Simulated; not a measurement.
# Phonon dispersion of cubic BN

BN in the cubic space group F4̄3m, a = 3.623 Å. The phonons were computed with PBE by density-functional perturbation theory on 4 × 4 × 4 wavevectors (a plane-wave cutoff of 1143 eV and 12 × 12 × 12 k-points). The density of states beside it is slightly smoothed.

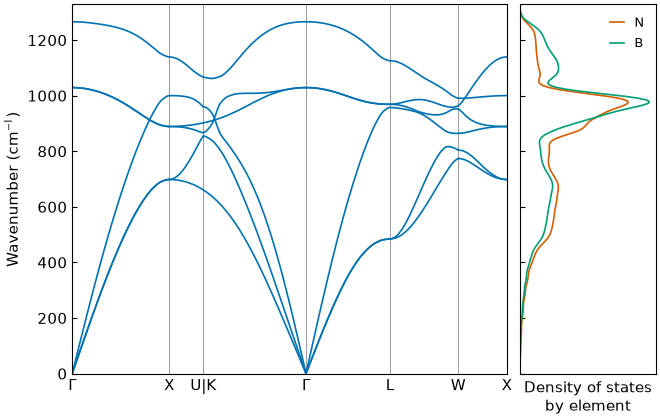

The highest frequency on these lines is 1266 cm⁻¹, at Γ. Half of the modes lie below 908 cm⁻¹, and the density of states is highest near 979 cm⁻¹. The slopes of the acoustic branches next to Γ give speeds of sound towards X of 11.0 km/s for the two transverse waves and 15.3 km/s for the longitudinal one. Along Γ–X, for example, the two lowest branches coincide: they are the transverse acoustic pair, which reaches 698 cm⁻¹ at X. At 300 K the thermal energy kT corresponds to 209 cm⁻¹; the harmonic heat capacity then reaches 33 % of the classical 3R per mole of atoms. The zero-point energy comes to 156 meV per atom. The LO–TO splitting is included. It puts the highest mode at Γ, approached from X, at 1266 cm⁻¹; without it all modes there would lie at 1029 cm⁻¹ or below.

Measured cost: 70 s on 4 threads of Arm Neoverse V2, shared host (DFPT phonons, PBE, BN, 2 atoms, k-mesh 12×12×12, cutoff 1142.9 eV, q-mesh 4×4×4).
